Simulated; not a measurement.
**Te_O in RbIO3 (R3m), charge 0**

One charge state (0) of a substitutional impurity in RbIO3 (R3m), run in a cell of 60 host atoms with 1 O taken out and 1 Te put in.

Main program and level: unnamed code; plane-wave PAW DFT, PBEsol and r2SCAN; relaxation and single points of a defect supercell.

### 1. The structure

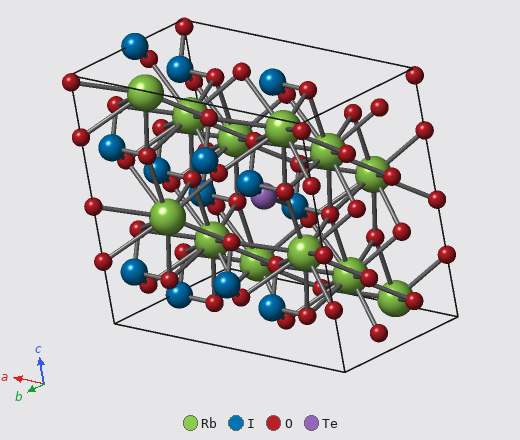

The cell as given, from a free direction (rubidium green, iodine blue, oxygen red, tellurium purple). Bonds to atoms that aren't drawn are left out. Some periodic images of atoms are drawn too.

The cell holds 60 atoms: 12 Rb, 12 I, 35 O and 1 Te. Cell: a = 10.058 Å, b = 10.058 Å, c = 12.619 Å, α = 71.7°, β = 71.7°, γ = 65.8°. It derives from RbIO3 (space group R3m). Nearest the centre at fractional (0.520, 0.372, 0.666): Te59 at 0.00 Å, I41 at 1.83 Å, I40 at 2.67 Å, O53 at 2.80 Å, O44 at 2.80 Å, Rb5 at 3.04 Å, Rb32 at 3.18 Å, Rb34 at 3.18 Å.

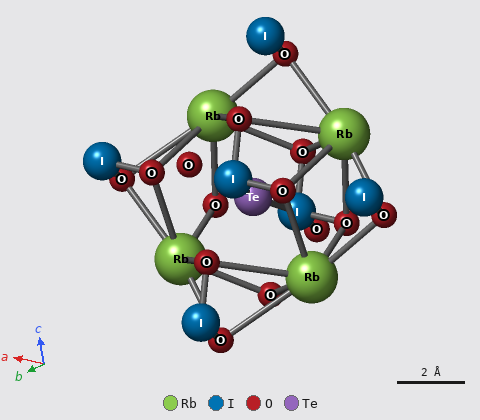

The atoms within 5 Å of the centre. Bonds to atoms that aren't drawn are left out.

Screening for the image-charge correction: ε∞ = (4.11, 4.11, 3.51), ε0 = (9.15, 9.15, 7.48), from a response run on this crystal (DFPT, PBEsol) at that run's own cell.

The cell's shortest repeat is 10.1 Å.

### 2. Relaxing the atoms, PBEsol

Each atom starts 0.05 Å or so off its site in a random direction. Forces are taken at one point at (¼, ¼, ¼).

q0.relax/input.yaml

```yaml
crystal:
  lattice:
    - [-3.1548727, 5.46439986, 7.83265126]
    - [6.3097454, 5.0e-08, 7.8326513]
    - [6.3097454, 10.92879962, -7.0e-08]
  atoms:
    - { symbol: Rb, position: [0.2571769, 0.2571769, 0.37141155] }
    - { symbol: Rb, position: [0.2571769, 0.59051023, 0.03807822] }
    - { symbol: Rb, position: [0.2571769, 0.92384356, 0.20474488] }
    - { symbol: Rb, position: [0.7571769, 0.09051023, 0.28807822] }
    - { symbol: Rb, position: [0.7571769, 0.42384356, 0.45474488] }
    - { symbol: Rb, position: [0.7571769, 0.7571769, 0.12141155] }
    - { symbol: I, position: [0.00137521, 0.00137521, 0.49931239] }
    - { symbol: I, position: [0.00137521, 0.33470854, 0.16597906] }
    - { symbol: I, position: [0.00137521, 0.66804188, 0.33264573] }
    - { symbol: I, position: [0.50137521, 0.16804188, 0.08264573] }
    - { symbol: I, position: [0.50137521, 0.50137521, 0.24931239] }
    - { symbol: I, position: [0.50137521, 0.83470854, 0.41597906] }
    - { symbol: O, position: [0.29807874, 0.26011985, 0.11045035] }
    - { symbol: O, position: [0.29807874, 0.59345319, 0.27711702] }
    - { symbol: O, position: [0.29807874, 0.92678652, 0.44378368] }
    - { symbol: O, position: [0.79807874, 0.09345319, 0.02711702] }
    - { symbol: O, position: [0.79807874, 0.42678652, 0.19378368] }
    - { symbol: O, position: [0.79807874, 0.76011985, 0.36045035] }
    - { symbol: O, position: [0.01960958, 0.20525569, 0.3045491] }
    - { symbol: O, position: [0.01960958, 0.53858902, 0.47121577] }
    - { symbol: O, position: [0.01960958, 0.87192235, 0.13788244] }
    - { symbol: O, position: [0.51960958, 0.03858902, 0.22121577] }
    - { symbol: O, position: [0.51960958, 0.37192235, 0.38788244] }
    - { symbol: O, position: [0.51960958, 0.70525569, 0.0545491] }
    - { symbol: O, position: [0.01960958, 0.20525569, 0.08301827] }
    - { symbol: O, position: [0.01960958, 0.53858902, 0.24968493] }
    - { symbol: O, position: [0.01960958, 0.87192235, 0.4163516] }
    - { symbol: O, position: [0.51960958, 0.03858902, -0.00031507] }
    - { symbol: O, position: [0.51960958, 0.37192235, 0.1663516] }
    - { symbol: O, position: [0.51960958, 0.70525569, 0.33301827] }
    - { symbol: Rb, position: [0.2571769, 0.2571769, 0.87141155] }
    - { symbol: Rb, position: [0.2571769, 0.59051023, 0.53807822] }
    - { symbol: Rb, position: [0.2571769, 0.92384356, 0.70474488] }
    - { symbol: Rb, position: [0.7571769, 0.09051023, 0.78807822] }
    - { symbol: Rb, position: [0.7571769, 0.42384356, 0.95474488] }
    - { symbol: Rb, position: [0.7571769, 0.7571769, 0.62141155] }
    - { symbol: I, position: [0.00137521, 0.00137521, 0.99931239] }
    - { symbol: I, position: [0.00137521, 0.33470854, 0.66597906] }
    - { symbol: I, position: [0.00137521, 0.66804188, 0.83264573] }
    - { symbol: I, position: [0.50137521, 0.16804188, 0.58264573] }
    - { symbol: I, position: [0.50137521, 0.50137521, 0.74931239] }
    - { symbol: I, position: [0.50137521, 0.83470854, 0.91597906] }
    - { symbol: O, position: [0.29807874, 0.26011985, 0.61045035] }
    - { symbol: O, position: [0.29807874, 0.59345319, 0.77711702] }
    - { symbol: O, position: [0.29807874, 0.92678652, 0.94378368] }
    - { symbol: O, position: [0.79807874, 0.09345319, 0.52711702] }
    - { symbol: O, position: [0.79807874, 0.42678652, 0.69378368] }
    - { symbol: O, position: [0.79807874, 0.76011985, 0.86045035] }
    - { symbol: O, position: [0.01960958, 0.20525569, 0.8045491] }
    - { symbol: O, position: [0.01960958, 0.53858902, 0.97121577] }
    - { symbol: O, position: [0.01960958, 0.87192235, 0.63788244] }
    - { symbol: O, position: [0.51960958, 0.03858902, 0.72121577] }
    - { symbol: O, position: [0.51960958, 0.37192235, 0.88788244] }
    - { symbol: O, position: [0.51960958, 0.70525569, 0.5545491] }
    - { symbol: O, position: [0.01960958, 0.20525569, 0.58301827] }
    - { symbol: O, position: [0.01960958, 0.53858902, 0.74968493] }
    - { symbol: O, position: [0.01960958, 0.87192235, 0.9163516] }
    - { symbol: O, position: [0.51960958, 0.03858902, 0.49968493] }
    - { symbol: Te, position: [0.51960958, 0.37192235, 0.6663516] }
    - { symbol: O, position: [0.51960958, 0.70525569, 0.83301827] }
  host:
    repeats: [1, 1, 2]
    atoms:
      - { symbol: Rb, position: [0.2571769, 0.2571769, 0.7428231] }
      - { symbol: Rb, position: [0.2571769, 0.59051023, 0.07615644] }
      # ... 28 more atoms of the perfect host
basis:
  ecutwfc: 420
  xc_grid: 2
hamiltonian:
  xc: pbesol
kpoints:
  mp_grid: { grid: [1, 1, 1], shift: [0.25, 0.25, 0.25] }
scf:
  occupations: { method: fixed }
  max_iter: 80
output:
  forces: true
  charged_corrections:
    epsilon: [4.11, 4.11, 3.51]
    static_epsilon: [9.15, 9.15, 7.48]
    defect_position: [0.51961, 0.371922, 0.666352]
relax:
  f_tol: 0.02
  max_steps: 80
  random_displacement: { amplitude: 0.05, seed: 3314 }
checkpoint:
  write: "../q0.relax.run"
  compress: false
  write_wavefunctions: true
  write_every: 100000
```

On the command line:

```sh
$ dft run input.yaml --threads 4 --pin off --max-ram 7536MiB --backend cpu --events-out ev --progress --plain --runs-dir out
```

Numbers of over 12 decimals in the logs are rounded to 6 here.

The log of the run:

```text
[... repeated set-up lines and file paths are left out, and long positions are rounded to six places ...]
Engine: dft, x86_64-unknown-linux-gnu
Pseudopotentials: kind: paw
Pseudopotential: Rb, paw, valence charge 9, recommended cutoff 420 eV (normal), Rb.paw
Pseudopotential: I, paw, valence charge 17, recommended cutoff 420 eV (normal), I.paw
Pseudopotential: O, paw, valence charge 6, recommended cutoff 420 eV (normal), O.paw
Pseudopotential: Te, paw, valence charge 16, recommended cutoff 420 eV (normal), Te.paw
Functional definition: PBEsol
  exchange = pbesol_x
  correlation = pbesol_c
Crystal: 60 atoms, lattice volume = 1080.247 Å³
Basis set: ecut = 420 eV, 21113 PW (Γ), exchange–correlation on 144×144×180 points (8 copies of the dense FFT grid, shifted against one another)
Bands: 329, of which v1, the nominal top of the filled ones, is band 269 counted from 1 (268 counted from 0)
Symmetry: 1 space group operations
k-points: 1
Non-local potential: Rb, projectors of the file, l = 0: 3, l = 1: 2, l = 2: 2
Non-local potential: I, projectors of the file, l = 0: 2, l = 1: 2, l = 2: 2, l = 3: 2
Non-local potential: O, projectors of the file, l = 0: 2, l = 1: 2, l = 2: 1
Non-local potential: Te, projectors of the file, l = 0: 2, l = 1: 2, l = 2: 2, l = 3: 2
PAW form: soft (Blöchl's): semilocal exchange-correlation on the pseudo side does not see the compensation charge
PAW frozen core: Rb, regenerated for the run's functional, and the local potential with it (the file was generated under x = pbe(κ = 0.804, μ = 0.219515), c = pbe(β = 0.066725))
PAW frozen core: I, regenerated for the run's functional, and the local potential with it (the file was generated under x = pbe(κ = 0.804, μ = 0.219515), c = pbe(β = 0.066725))
PAW frozen core: O, regenerated for the run's functional, and the local potential with it (the file was generated under x = pbe(κ = 0.804, μ = 0.219515), c = pbe(β = 0.066725))
PAW frozen core: Te, regenerated for the run's functional, and the local potential with it (the file was generated under x = pbe(κ = 0.804, μ = 0.219515), c = pbe(β = 0.066725))
PAW one-centre angular grid: Rb, 110 points (default); XC on 64 Gauss nodes
PAW one-centre angular grid: I, 590 points (default); XC on 64 Gauss nodes
PAW one-centre angular grid: O, 110 points (default); XC on 64 Gauss nodes
PAW one-centre angular grid: Te, 590 points (default); XC on 64 Gauss nodes
Initial density: superposition of atomic densities (neutral atoms: chi_scale 0, normalization atom), corrected by the library's trained network
Initial wavefunctions: pseudopotential atomic-orbital guess
Functional: x = pbesol(κ = 0.804, μ = 0.123457), c = pbesol(β = 0.046)
SCF iter   1: F=—  HF=-154277.824136 eV  |F-HF|=—  |Δ(HF+E_count)|=         —  Δρ=1.25e-2  dr2=1.48e0  ethr=1.77e-3  ⟨swp⟩=6.0  Hψ=1263  notcnv=0  defer=58
preconditioner: auto → Resta (q_TF=auto, 2.429 Å⁻¹)  ε∞=3.7  [insulator: Δε(μ)=2.690 eV  Ē_g=13.364 eV  n_scr=258 (ndim 8)  ℏωp=22.1 eV  f_vac=0.049  ε∞_Penn≈3.7]
SCF iter   2: F=—  HF=-154277.484788 eV  |F-HF|=—  |Δ(HF+E_count)|=   3.39e-1  Δρ=3.44e-3  dr2=8.90e-2  ethr=2.76e-4  ⟨swp⟩=3.0  Hψ=539  notcnv=0  defer=58
SCF iter   3: F=—  HF=-154277.471228 eV  |F-HF|=—  |Δ(HF+E_count)|=   1.36e-2  Δρ=1.30e-3  dr2=1.82e-2  ethr=1.65e-5  ⟨swp⟩=3.0  Hψ=463  notcnv=0  defer=58
SCF iter   4: F=—  HF=-154277.472763 eV  |F-HF|=—  |Δ(HF+E_count)|=   1.54e-3  Δρ=8.48e-4  dr2=7.41e-3  ethr=3.39e-6  ⟨swp⟩=3.0  Hψ=467  notcnv=0  defer=58
SCF iter   5: F=—  HF=-154277.471270 eV  |F-HF|=—  |Δ(HF+E_count)|=   1.49e-3  Δρ=2.12e-4  dr2=5.30e-4  ethr=1.38e-6  ⟨swp⟩=3.0  Hψ=493  notcnv=0  defer=58
SCF iter   6: F=—  HF=-154277.471388 eV  |F-HF|=—  |Δ(HF+E_count)|=   1.18e-4  Δρ=8.98e-5  dr2=9.65e-5  ethr=9.85e-8  ⟨swp⟩=2.0  Hψ=483  notcnv=0  defer=58
SCF iter   7: F=—  HF=-154277.471403 eV  |F-HF|=—  |Δ(HF+E_count)|=   1.52e-5  Δρ=4.59e-5  dr2=2.31e-5  ethr=1.79e-8  ⟨swp⟩=2.0  Hψ=459  notcnv=0  defer=58
SCF iter   8: F=-154277.471406 eV  HF=-154277.471406 eV  |F-HF|=1.17e-7  |Δ(HF+E_count)|=   2.87e-6  Δρ=1.56e-5  dr2=2.74e-6  ethr=1.86e-9  ⟨swp⟩=4.0  Hψ=1075  notcnv=0
SCF 1 converged in 8 iterations: F = -154277.471406 eV  dr2 = 2.74e-6
  greatest PAW one-centre occupation: 1.002 electrons in one spin orbital (limit 2), on the Te atom at site 58 (counted from 0), in its partial waves of l = 2
relax step   1: F+E_penalty+E_count = -154277.47140622 eV  Δ(F+E_penalty+E_count) = +0.000e0 eV  max|allowed force component| = 2.841e1 eV/Å  Δτ_max = 0.0000 Å  (8 SCF iters, dr2 threshold 1.00e-5 eV, accepted)
[... the SCF cycles and remarks between the steps are left out from here to the last step ...]
relax step   2: F+E_penalty+E_count = -154285.18125359 eV  Δ(F+E_penalty+E_count) = -7.710e0 eV  max|allowed force component| = 4.988e0 eV/Å  Δτ_max = 0.1950 Å  (7 SCF iters, dr2 threshold 1.00e-4 eV, accepted)
relax step   3: F+E_penalty+E_count = -154287.64853815 eV  Δ(F+E_penalty+E_count) = -2.467e0 eV  max|allowed force component| = 2.378e0 eV/Å  Δτ_max = 0.1950 Å  (7 SCF iters, dr2 threshold 1.00e-4 eV, accepted)
relax step   4: F+E_penalty+E_count = -154288.61380803 eV  Δ(F+E_penalty+E_count) = -9.653e-1 eV  max|allowed force component| = 6.592e-1 eV/Å  Δτ_max = 0.1975 Å  (7 SCF iters, dr2 threshold 1.00e-4 eV, accepted)
relax step   5: F+E_penalty+E_count = -154288.78122733 eV  Δ(F+E_penalty+E_count) = -1.674e-1 eV  max|allowed force component| = 7.560e-1 eV/Å  Δτ_max = 0.2000 Å  (8 SCF iters, dr2 threshold 3.34e-5 eV, accepted)
relax step   6: F+E_penalty+E_count = -154288.89079706 eV  Δ(F+E_penalty+E_count) = -1.096e-1 eV  max|allowed force component| = 3.023e-1 eV/Å  Δτ_max = 0.0870 Å  (7 SCF iters, dr2 threshold 4.39e-5 eV, accepted)
relax step   7: F+E_penalty+E_count = -154288.94413850 eV  Δ(F+E_penalty+E_count) = -5.334e-2 eV  max|allowed force component| = 4.142e-1 eV/Å  Δτ_max = 0.2000 Å  (8 SCF iters, dr2 threshold 1.46e-5 eV, accepted)
relax step   8: F+E_penalty+E_count = -154288.92291002 eV  Δ(F+E_penalty+E_count) = +2.123e-2 eV  max|allowed force component| = 9.361e-1 eV/Å  Δτ_max = 0.1080 Å  (7 SCF iters, dr2 threshold 2.74e-5 eV, rejected (line search))
relax step   9: F+E_penalty+E_count = -154288.96820402 eV  Δ(F+E_penalty+E_count) = -2.407e-2 eV  max|allowed force component| = 9.790e-2 eV/Å  Δτ_max = 0.0540 Å  (10 SCF iters, accepted)
relax step  10: F+E_penalty+E_count = -154288.97070826 eV  Δ(F+E_penalty+E_count) = -2.504e-3 eV  max|allowed force component| = 1.003e-1 eV/Å  Δτ_max = 0.0537 Å  (8 SCF iters, dr2 threshold 5.99e-7 eV, accepted)
relax step  11: F+E_penalty+E_count = -154288.96602470 eV  Δ(F+E_penalty+E_count) = +4.684e-3 eV  max|allowed force component| = 1.947e-1 eV/Å  Δτ_max = 0.1259 Å  (9 SCF iters, dr2 threshold 6.29e-7 eV, rejected (line search))
relax step  12: F+E_penalty+E_count = -154288.97620464 eV  Δ(F+E_penalty+E_count) = -5.496e-3 eV  max|allowed force component| = 2.089e-2 eV/Å  Δτ_max = 0.0610 Å  (9 SCF iters, accepted)
relax step  13: F+E_penalty+E_count = -154288.97631012 eV  Δ(F+E_penalty+E_count) = -1.055e-4 eV  max|allowed force component| = 3.368e-2 eV/Å  Δτ_max = 0.0121 Å  (8 SCF iters, accepted)
relax step  14: F+E_penalty+E_count = -154288.97602038 eV  Δ(F+E_penalty+E_count) = +2.897e-4 eV  max|allowed force component| = 2.845e-2 eV/Å  Δτ_max = 0.0182 Å  (8 SCF iters, rejected (line search))
SCF iter   1: F=—  HF=-154288.977587 eV  |F-HF|=—  |Δ(HF+E_count)|=         —  Δρ=6.80e-4  dr2=2.32e-3  ethr=3.80e-6  ⟨swp⟩=6.0  Hψ=670  notcnv=0  defer=58
SCF iter   2: F=—  HF=-154288.977254 eV  |F-HF|=—  |Δ(HF+E_count)|=   3.33e-4  Δρ=3.54e-4  dr2=5.32e-4  ethr=4.31e-7  ⟨swp⟩=2.0  Hψ=568  notcnv=0  defer=58
SCF iter   3: F=—  HF=-154288.977210 eV  |F-HF|=—  |Δ(HF+E_count)|=   4.41e-5  Δρ=1.65e-4  dr2=2.36e-4  ethr=9.89e-8  ⟨swp⟩=2.0  Hψ=455  notcnv=0  defer=58
SCF iter   4: F=—  HF=-154288.977150 eV  |F-HF|=—  |Δ(HF+E_count)|=   5.92e-5  Δρ=2.94e-5  dr2=9.57e-6  ethr=4.39e-8  ⟨swp⟩=2.0  Hψ=432  notcnv=0  defer=58
SCF iter   5: F=—  HF=-154288.976578 eV  |F-HF|=—  |Δ(HF+E_count)|=   5.73e-4  Δρ=1.90e-5  dr2=3.61e-6  ethr=1.78e-9  ⟨swp⟩=2.0  Hψ=482  notcnv=0  defer=58
SCF iter   6: F=—  HF=-154288.976578 eV  |F-HF|=—  |Δ(HF+E_count)|=   3.13e-7  Δρ=6.97e-6  dr2=4.23e-7  ethr=6.71e-10  ⟨swp⟩=2.0  Hψ=454  notcnv=0  defer=58
SCF iter   7: F=—  HF=-154288.976578 eV  |F-HF|=—  |Δ(HF+E_count)|=   1.48e-7  Δρ=3.17e-6  dr2=1.08e-7  ethr=1.86e-11  ⟨swp⟩=4.0  Hψ=1023  notcnv=0
SCF iter   8: F=-154288.976578 eV  HF=-154288.976578 eV  |F-HF|=2.33e-10  |Δ(HF+E_count)|=   1.47e-8  Δρ=1.19e-6  dr2=1.49e-8  ethr=1.86e-11  ⟨swp⟩=4.0  Hψ=902  notcnv=0
SCF 15 converged in 8 iterations: F = -154288.976578 eV  dr2 = 1.49e-8
relax step  15: F+E_penalty+E_count = -154288.97657773 eV  Δ(F+E_penalty+E_count) = -2.676e-4 eV  max|allowed force component| = 1.437e-2 eV/Å  Δτ_max = 0.0082 Å  (8 SCF iters, accepted)
NSCF: frozen V_eff on 1 k-points
the band table was solved once a step of the walk had ended and its energy, with any forces and stress, was formed, with the checks that follow a solve (1498 applications of the Hamiltonian). They found nothing against the state; [...]
SCF converged after 8 iterations
Free energy (F): -154288.976578 eV
Harris-Foulkes:  -154288.976578 eV  (|F-HF|=2.33e-10)
Internal energy: -154288.976578 eV  (E = F + TS)
E sigma→0 (E₀):  -154288.976578 eV
Fermi energy:    6.537180 eV
--- Per-component energies (eV) ---
  E_band       = -6040.108773
  E_kinetic    = 10913.056807
  E_local      = -46803.009605  (includes V_loc(G=0)·N_el)
  E_nonlocal   = 2405.262058
  E_hartree    = 20529.214643
  E_xc         = -5764.748454
  E_vxc        = -6571.028441  (∫ρ·V_xc dr)
  E_paw        = -97559.547349  (= ΣΔE_a)
  E_vpaw       = -7042.904912  (= ΣTr[D̂ρ^β])
  E_aug_tail   = 0.085947  (compensation charges beyond the density's cutoff)
  E_ewald      = -38017.330271
  E_core_change = 8.039646  (= ΣΔE_core)
  E_smearing   = -0.000000  (= −TS)
  E_closure    = -0.000000  (closes the sum)
  Σ components = -154288.976578   (vs F -154288.976578, Δ=0.00e0)
--- Forces (eV/Å), atoms counted from 1 ---
  atom   1  Rb     0.00024429     0.00023484    -0.00051899
  atom   2  Rb     0.00197022     0.00103035    -0.00129803
  [... 2 atoms left out ...]
  atom   5  Rb     0.00242386     0.00027885    -0.00210435
  [... 26 atoms left out ...]
  atom  32  Rb     0.00028039     0.00111908    -0.00059817
  [... 1 atom left out ...]
  atom  34  Rb     0.00020673     0.00023759     0.00078400
  [... 5 atoms left out ...]
  atom  40  I      0.00494749     0.01153543    -0.00036935
  atom  41  I     -0.01182210    -0.00789759    -0.01437176
  [... 1 atom left out ...]
  atom  43  O     -0.00142139    -0.00007121    -0.00095973
  atom  44  O      0.00488051     0.00130694     0.00126109
  [... 7 atoms left out ...]
  atom  52  O      0.00037544    -0.00839301     0.00370514
  atom  53  O      0.00293986     0.00220867     0.00331460
  [... 5 atoms left out ...]
  atom  59  Te     0.00077121    -0.00046010     0.00122096
  [... 1 atom left out ...]
  max |Σ_I F_I| component: 9.67e-6 eV/Å
--- Band table (eV) ---
  k-point 0: bands = ["-41.0112", "-40.9924", "-40.9793", "-40.9771", [... 321 left out ...] "14.5658", "14.5853", "14.6623", "14.6759"]
--- Relaxed structure (15 steps of the walk, 12 accepted, 0 SCFs on fresh bases) ---
  F+E_penalty+E_count = -154288.97657773 eV   max|allowed force component| = 1.437e-2 eV/Å
  atoms:
    - { symbol: Rb, position: [0.255342, 0.255946, 0.360641] }
    - { symbol: Rb, position: [0.255261, 0.597494, 0.046826] }
    [... 2 atoms left out ...]
    - { symbol: Rb, position: [0.784654, 0.434930, 0.429194] }
    [... 26 atoms left out ...]
    - { symbol: Rb, position: [0.242240, 0.606767, 0.525660] }
    [... 1 atom left out ...]
    - { symbol: Rb, position: [0.786656, 0.069643, 0.796046] }
    [... 5 atoms left out ...]
    - { symbol: I, position: [0.489641, 0.135500, 0.567273] }
    - { symbol: I, position: [0.495964, 0.532988, 0.772782] }
    [... 1 atom left out ...]
    - { symbol: O, position: [0.286353, 0.219209, 0.588336] }
    - { symbol: O, position: [0.290707, 0.623289, 0.802290] }
    [... 7 atoms left out ...]
    - { symbol: O, position: [0.506262, -0.010490, 0.697636] }
    - { symbol: O, position: [0.517507, 0.400639, 0.911407] }
    [... 5 atoms left out ...]
    - { symbol: Te, position: [0.531708, 0.347748, 0.651919] }
    [... 1 atom left out ...]
```

Wall time 1.9 min (4 threads of Intel Xeon 6975P-C (Granite Rapids), shared host); peak memory 2.4 GiB.

(Continued in part 2 of 2.)

[Logs are printed without paths, hosts, clocks, repeated set-up lines and the standing remarks that a program may print on its own settings, such as how far it seeks lower states.]

[Hosts, paths, dates, database ids (printed as entryN), source tags and the programs' standing remarks are cut or masked in the printed files.]

[A defect's name tells the site on which it was built; relaxed atoms can leave that site.]

[For some hosts the program warned that the k-mesh of the response run may be too coarse for force constants and the static dielectric constant; such warnings are not shown here.]
